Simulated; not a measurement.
# CH₅O₂SbSi: single points with varied inputs

How do the results and run time of CH₅O₂SbSi respond when the settings are drawn wide?

Computed with an electronic-structure code, Gaussian basis. Level: the settings change from run to run.

### Step 1. The molecule

The structure was relaxed beforehand with PBE0-D4 in a triple-zeta def2 set. Sb takes a core potential in def2 sets; no spin-orbit term is included.

SMILES `[OH][Sb]1[CH2][SiH2][O]1`, 10 atoms, charge 0, spin multiplicity 1.

Atoms are counted from 1 here; the program's logs count them from 0.

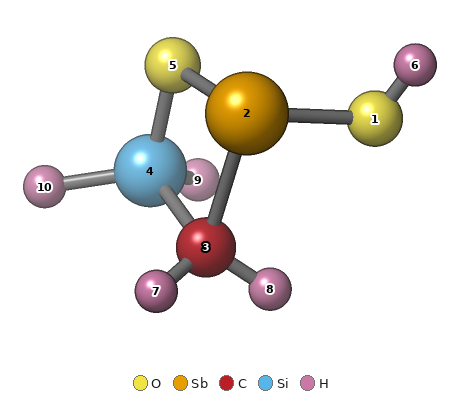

The geometry (oxygen yellow, antimony amber, carbon red, silicon blue, hydrogen pink); atoms are numbered from 1 in the order of the file.

### Step 2. B3LYP/def2-mTZVP

Options: multiplicity 3, restricted open-shell orbitals, atoms shaken by 0.08 Å, D3(BJ) dispersion, relativity set to none.

in.yaml

```yaml
crystal:
  periodic: [false, false, false]
  atoms:
    - {symbol: O, position_ang: [-2.255930, 0.430651, 0.103448]}
    - {symbol: Sb, position_ang: [-0.742680, 0.477322, 1.465618]}
    - {symbol: C, position_ang: [0.619024, 0.968028, -0.285052]}
    - {symbol: Si, position_ang: [1.067766, -0.943978, -0.409276]}
    - {symbol: O, position_ang: [-0.039321, -1.333373, 1.082302]}
    - {symbol: H, position_ang: [-3.034694, 0.210525, 0.603739]}
    - {symbol: H, position_ang: [1.380101, 1.668622, 0.331917]}
    - {symbol: H, position_ang: [0.030104, 1.408192, -0.993797]}
    - {symbol: H, position_ang: [0.646621, -1.698702, -1.536760]}
    - {symbol: H, position_ang: [2.435454, -1.131605, -0.071942]}
basis:
  gaussian: {orbitals: def2-mTZVP}
magnetization: {spin_polarized: false, initial_magnetization: 2}
hamiltonian: {xc: {name: B3LYP}, dispersion: d3bj, pseudopotentials: {relativity: none}}
output: {forces: true}
```

Run with:

```console
dft run in.yaml --threads 4 --pin off --events-out ev --progress --plain --max-ram 10444MiB
```

Output, shortened:

```text
Functional definition: B3LYP
  name "B3LYP"
  cite "Stephens, Devlin, Chabalowski & Frisch, J. Phys. Chem. 98, 11623 (1994) doi:10.1021/j100096a001"
  cite "Becke, Phys. Rev. A 38, 3098 (1988) doi:10.1103/PhysRevA.38.3098"
  cite "Lee, Yang & Parr, Phys. Rev. B 37, 785 (1988) doi:10.1103/PhysRevB.37.785"
  cite "Vosko, Wilk & Nusair, Can. J. Phys. 58, 1200 (1980) doi:10.1139/p80-159"
[...]
1371 factors; integrals over basis functions are off by at most 9.8e-4 eV
[...]
mean field -19629.50045269 eV, -721.3708362832 hartree, gradient 3.8e-5 eV, S^2 2.000000; 6 other end points of the search recorded, 0 dependent functions left out
[...]
reference -19629.50074136 eV, -721.3708468915 hartree; 33, 31 occupied and 107, 109 virtual orbitals, 1371 factors
Total energy: -19630.00013128 eV, -721.3891991327 hartree
Atom 0 at    -2.255930     0.430651     0.103448 Å, force     1.030743     0.641833     0.104793 eV/Å
Atom 1 at    -0.742680     0.477322     1.465618 Å, force    -2.325423    -0.325150     1.831575 eV/Å
Atom 2 at     0.619024     0.968028    -0.285052 Å, force     5.009020    -1.211379     1.395573 eV/Å
Atom 3 at     1.067766    -0.943978    -0.409276 Å, force    -2.269584     1.437506     3.056425 eV/Å
Atom 4 at    -0.039321    -1.333373     1.082302 Å, force     2.132658     0.451950    -2.280651 eV/Å
Atom 5 at    -3.034694     0.210525     0.603739 Å, force    -0.973717    -0.348869     0.154386 eV/Å
Atom 6 at     1.380101     1.668622     0.331917 Å, force    -1.758001    -1.559899    -1.942486 eV/Å
Atom 7 at     0.030104     1.408192    -0.993797 Å, force    -1.489155     1.491908    -1.636869 eV/Å
Atom 8 at     0.646621    -1.698702    -1.536760 Å, force    -0.434451    -0.369068    -0.920878 eV/Å
Atom 9 at     2.435454    -1.131605    -0.071942 Å, force     1.077909    -0.208833     0.238132 eV/Å
Dipole moment:     0.291392     0.398871    -0.039902 e Å
```

Run time: 8 s. Hardware: 4 threads, shared host; peak memory 0.56 GiB.

Largest force 5.339 eV/Å, dipole 2.38 D.

### Step 3. LC-wPBE/ANO-RCC-VTZP

This run has charge +1, multiplicity 2, coordinates scaled by 0.92, a grid of angular degree 47, a point charge of -1.00 e beside it.

in.yaml

```yaml
crystal:
  periodic: [false, false, false]
  atoms:
    - {symbol: O, position_ang: [-2.074249, 0.305367, 0.126535]}
    - {symbol: Sb, position_ang: [-0.693051, 0.426039, 1.280267]}
    - {symbol: C, position_ang: [0.548452, 0.880377, -0.205587]}
    - {symbol: Si, position_ang: [0.930042, -0.808962, -0.267294]}
    - {symbol: O, position_ang: [0.071004, -1.205858, 0.931821]}
    - {symbol: H, position_ang: [-2.837473, 0.105254, 0.524920]}
    - {symbol: H, position_ang: [1.293830, 1.495279, 0.063605]}
    - {symbol: H, position_ang: [0.039366, 1.266870, -0.978550]}
    - {symbol: H, position_ang: [0.544502, -1.427894, -1.424377]}
    - {symbol: H, position_ang: [2.254029, -1.083485, -0.048580]}
basis:
  gaussian: {orbitals: ANO-RCC-VTZP, final_grid: {core_spheres: 20, valence_spheres: 16, degree: 47}, point_charges: [{charge: -1.00, position_ang: [6.314, -0.938, -0.040]}]}
total_charge: 1
magnetization: {spin_polarized: true, initial_magnetization: 1}
hamiltonian: {xc: {name: LC-wPBE}}
output: {forces: true}
```

The command is unchanged.

Output, shortened:

```text
Functional definition: LC-wPBE
  name "LC-wPBE"
  cite "Vydrov & Scuseria, J. Chem. Phys. 125, 234109 (2006) doi:10.1063/1.2409292"
  cite "Heyd & Scuseria, J. Chem. Phys. 120, 7274 (2004) doi:10.1063/1.1668634"
  cite "Ernzerhof & Perdew, J. Chem. Phys. 109, 3313 (1998) doi:10.1063/1.476928"
  cite "Perdew, Burke & Ernzerhof, Phys. Rev. Lett. 77, 3865 (1996) doi:10.1103/PhysRevLett.77.3865"
  parent pbe
[...]
1917 factors; their error is unknown
594 factors; integrals over basis functions are off by at most 2.1e-5 eV
[...]
mean field -189438.05184783 eV, -6961.7199996845 hartree, gradient 6.1e-5 eV, S^2 0.766659; 0 other end points of the search recorded, 0 dependent functions left out
[...]
reference -189438.05184793 eV, -6961.7199996879 hartree; 46, 45 occupied and 216, 217 virtual orbitals, 1917 factors
Total energy: -189438.05184793 eV, -6961.7199996879 hartree
Relativity: scalar
Atom 0 at    -2.074249     0.305367     0.126535 Å, force     1.428383     0.965333    -3.288610 eV/Å
Atom 1 at    -0.693051     0.426039     1.280267 Å, force     0.141524     1.794100     3.827394 eV/Å
Atom 2 at     0.548452     0.880377    -0.205587 Å, force     0.515652     2.100820    -0.207940 eV/Å
Atom 3 at     0.930042    -0.808962    -0.267294 Å, force     4.305360    -2.325797    -3.453597 eV/Å
Atom 4 at     0.071004    -1.205858     0.931821 Å, force    -3.044779    -4.251150     5.252101 eV/Å
Atom 5 at    -2.837473     0.105254     0.524920 Å, force    -5.281313    -1.300730     1.684170 eV/Å
Atom 6 at     1.293830     1.495279     0.063605 Å, force     2.963763     2.275357     0.793060 eV/Å
Atom 7 at     0.039366     1.266870    -0.978550 Å, force    -2.047462     1.725326    -2.737470 eV/Å
Atom 8 at     0.544502    -1.427894    -1.424377 Å, force    -1.163068    -0.848973    -2.354793 eV/Å
Atom 9 at     2.254029    -1.083485    -0.048580 Å, force     2.522695    -0.205449     0.469023 eV/Å
Dipole moment:     0.162067     0.457853     0.147481 e Å
```

Wall time 22 s (4 threads, shared host); peak memory 1.3 GiB.

Largest force 7.411 eV/Å, ⟨S²⟩ 0.767.

### Step 4. wB97/def2-SVPD

This run has atoms shaken by 0.03 Å, finite nuclei, relativity set to scalar.

in.yaml

```yaml
crystal:
  periodic: [false, false, false]
  atoms:
    - {symbol: O, position_ang: [-2.242960, 0.308878, 0.116368]}
    - {symbol: Sb, position_ang: [-0.801897, 0.463074, 1.403046]}
    - {symbol: C, position_ang: [0.575038, 0.919339, -0.241167]}
    - {symbol: Si, position_ang: [1.016511, -0.870187, -0.284757]}
    - {symbol: O, position_ang: [0.105367, -1.305386, 1.021858]}
    - {symbol: H, position_ang: [-3.154055, 0.116595, 0.548010]}
    - {symbol: H, position_ang: [1.436181, 1.620155, 0.072608]}
    - {symbol: H, position_ang: [0.034598, 1.413549, -1.069566]}
    - {symbol: H, position_ang: [0.552999, -1.569887, -1.539388]}
    - {symbol: H, position_ang: [2.447812, -1.154563, -0.064108]}
basis:
  gaussian: {orbitals: def2-SVPD, nuclear_model: gaussian}
hamiltonian: {xc: {name: wB97}, pseudopotentials: {relativity: scalar}}
output: {forces: true}
```

Same command.

Output, shortened:

```text
Functional definition: wB97
  name "wB97"
  cite "Chai & Head-Gordon, J. Chem. Phys. 128, 084106 (2008) doi:10.1063/1.2834918"
  cite "Becke, J. Chem. Phys. 107, 8554 (1997) doi:10.1063/1.475007"
[...]
  # The coefficients of nought are those of the uniform gas.
[...]
      + integral(e_c_pw_opposite_spin*poly(b97_u_opposite, 1, cos1, cos2, cos3, cos4))
1451 factors; their error is unknown
722 factors; integrals over basis functions are off by at most 2.0e-5 eV
[...]
mean field -19640.59001588 eV, -721.7783702136 hartree, gradient 6.2e-5 eV, S^2 0.000000; 0 other end points of the search recorded, 0 dependent functions left out
[...]
reference -19640.59000244 eV, -721.7783697195 hartree; 32, 32 occupied and 130, 130 virtual orbitals, 1451 factors
Total energy: -19640.59000244 eV, -721.7783697195 hartree
Relativity: scalar
Atom 0 at    -2.242960     0.308878     0.116368 Å, force    -3.549813    -0.635449     0.441836 eV/Å
Atom 1 at    -0.801897     0.463074     1.403046 Å, force     1.306306     0.227392     0.481916 eV/Å
Atom 2 at     0.575038     0.919339    -0.241167 Å, force     0.729380     2.223241     0.734547 eV/Å
Atom 3 at     1.016511    -0.870187    -0.284757 Å, force     0.290425    -0.779631    -1.409101 eV/Å
Atom 4 at     0.105367    -1.305386     1.021858 Å, force    -0.645952    -0.408062     1.087763 eV/Å
Atom 5 at    -3.154055     0.116595     0.548010 Å, force     2.406691     0.504761    -1.264946 eV/Å
Atom 6 at     1.436181     1.620155     0.072608 Å, force    -1.119150    -0.936930    -0.364323 eV/Å
Atom 7 at     0.034598     1.413549    -1.069566 Å, force     0.083217    -0.270679     0.062127 eV/Å
Atom 8 at     0.552999    -1.569887    -1.539388 Å, force     0.172952     0.114333     0.209361 eV/Å
Atom 9 at     2.447812    -1.154563    -0.064108 Å, force     0.325943    -0.038976     0.020820 eV/Å
Dipole moment:    -0.178797     0.522113     0.308655 e Å
```

Wall time 3.6 s (4 threads, shared host); peak memory 0.43 GiB.

Largest force 3.633 eV/Å, dipole 3.04 D.

### Step 5. PBE0/def2-SVPD

This run has charge -1, multiplicity 2, atoms shaken by 0.15 Å, D3(BJ) with three-body dispersion, high accuracy.

in.yaml

```yaml
crystal:
  periodic: [false, false, false]
  atoms:
    - {symbol: O, position_ang: [-2.146349, 0.271242, -0.121818]}
    - {symbol: Sb, position_ang: [-0.543535, 0.311318, 1.368444]}
    - {symbol: C, position_ang: [0.709041, 1.230758, -0.294598]}
    - {symbol: Si, position_ang: [1.058237, -0.797537, -0.337169]}
    - {symbol: O, position_ang: [0.275423, -1.239626, 1.073917]}
    - {symbol: H, position_ang: [-3.197250, 0.263051, 0.577382]}
    - {symbol: H, position_ang: [1.104342, 1.653215, -0.093594]}
    - {symbol: H, position_ang: [0.286188, 1.581912, -1.079026]}
    - {symbol: H, position_ang: [0.462168, -1.553164, -1.398990]}
    - {symbol: H, position_ang: [2.462763, -1.095445, -0.091144]}
basis:
  gaussian: {orbitals: def2-SVPD}
total_charge: -1
magnetization: {spin_polarized: true, initial_magnetization: 1}
hamiltonian: {xc: {name: PBE0}, dispersion: d3bjatm}
accuracy: high
```

Launched as before.

Output, shortened:

```text
Functional definition: PBE0
  name "PBE0"
  cite "Adamo & Barone, J. Chem. Phys. 110, 6158 (1999) doi:10.1063/1.478522"
  cite "Perdew, Burke & Ernzerhof, Phys. Rev. Lett. 77, 3865 (1996) doi:10.1103/PhysRevLett.77.3865"
  parent pbe
[...]
3316 factors; integrals over basis functions are off by at most 3.7e-9 eV
[...]
mean field -19598.58787775 eV, -720.2348201074 hartree, gradient 7.1e-8 eV, S^2 0.756086; 5 other end points of the search recorded, 0 dependent functions left out
reference -19598.58788095 eV, -720.2348202249 hartree; 33, 32 occupied and 129, 130 virtual orbitals, 3316 factors
Total energy: -19598.83867895 eV, -720.2440368815 hartree
```

It took 14 s on 4 threads, shared host; peak memory 1.2 GiB.

⟨S²⟩ 0.756.

(Part 1 of 2 ends here.)
